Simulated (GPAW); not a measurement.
Consider Mg2Ge (Fm-3m).

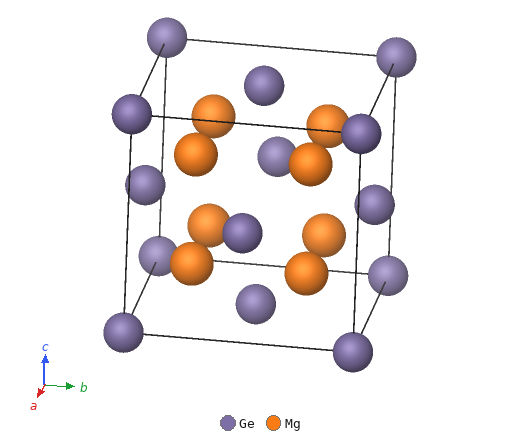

The structure (germanium purple, magnesium orange). Some periodic images of atoms are drawn too.

```
Ge Mg
1.0
     0.00000    3.18900    3.18900
     3.18900    0.00000    3.18900
     3.18900    3.18900    0.00000
Ge Mg
1 2
Direct
  0.00000 0.00000 0.00000
  0.75000 0.75000 0.75000
  0.25000 0.25000 0.25000
```

Absorber: atom 2, with 4 Ge at 2.76 Å and 6 Mg at 3.19 Å (10-fold, site symmetry -43m). Method: GPAW, revPBE, excited-electron core hole (neutral cell), 18-atom cell with 7.8 Å between holes, 3×3×3 k points, dipole transitions, Gaussian full width 0.9 eV up to 4 eV, rising linearly to 3.5 eV at 25 eV.

The database entry behind the starting cell differs from later determinations by our own check (0.1 to 0.3 % short, probably kX units), so it need not match the best structure at ambient conditions.

Question: What does the Mg K edge look like?

Main maxima up to 24 eV above the zero (height): 1.8 eV (1.77), 4.6 eV (1.09), 6.2 eV (1.09), 9.2 eV (1.66) and 23.8 eV (0.72). A K edge sees empty p states on the absorber. The total-energy difference is 1315.28 eV. One term is added: -12.99 eV, since the hole is spin-paired here and a spin-polarised one costs that much less in the free atom (computed apart). The photon energy is then 1302.29 eV. The tabulated edge of the element is 1303 eV. The functional leaves an error of a few eV in such absolute values.

The Mg K spectrum (energy from the lowest empty level; intensity scaled to a mean of 1 over the first 20 eV):

```csv
E (eV),intensity
-2.0,0.00
-0.5,0.05
1.0,1.10
2.5,1.38
4.0,1.01
5.5,0.94
7.0,0.94
8.5,1.35
10.0,1.36
11.5,1.13
13.0,0.92
14.5,0.79
16.0,0.72
17.5,0.70
19.0,0.64
20.5,0.54
22.0,0.59
23.5,0.72
25.0,0.65
26.5,0.53
28.0,0.56
29.5,0.66
31.0,0.74
```

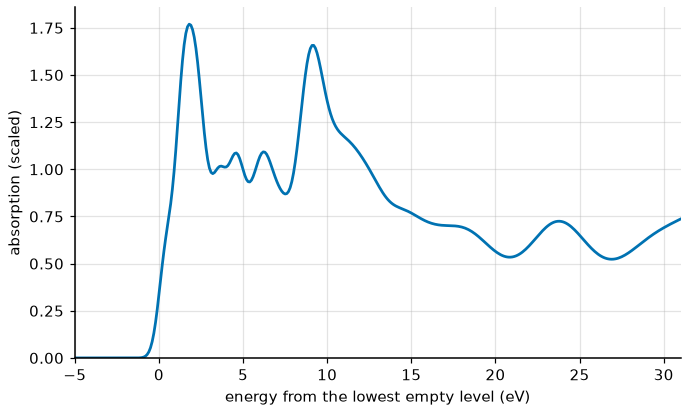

The Mg K edge.

The mesh is coarse (0.32 Å⁻¹ between points), so small maxima may be mesh ripples. The structure is a published determination, not relaxed.

Wall times of the underlying runs (GPAW, revPBE, Mg2Ge, cutoff 430 eV), all on 4 MPI ranks of Arm Neoverse V2, shared host:

| run | atoms | k-mesh | spectrum's k-mesh | empty bands | core hole | wall time |
| --- | --- | --- | --- | --- | --- | --- |
| SCF | 3 | 7×7×7 | – | – | – | 4.7 s |
| core-level spectrum | 18 | 3×3×3 | 3×3×3 | 234 | XCH | 4.8 min |

[Banner, clock and machine lines of the logs are left out without a mark of their own.]

[Logs are printed without paths, hosts, clocks, repeated set-up lines and the standing remarks that a program may print on its own settings, such as how far it seeks lower states.]

[Hosts, paths, dates, database ids (printed as entryN), source tags and the programs' standing remarks are cut or masked in the printed files.]

[Lists of maxima count a maximum above −3 eV only where it reaches 4 % of the highest in the window and stands out from its surroundings by 2 % of it (1.5 % where it reaches 55 %); shoulders and weaker maxima are passed over, and of the rest the first, up to two pre-edge ones and the few strongest are named.]
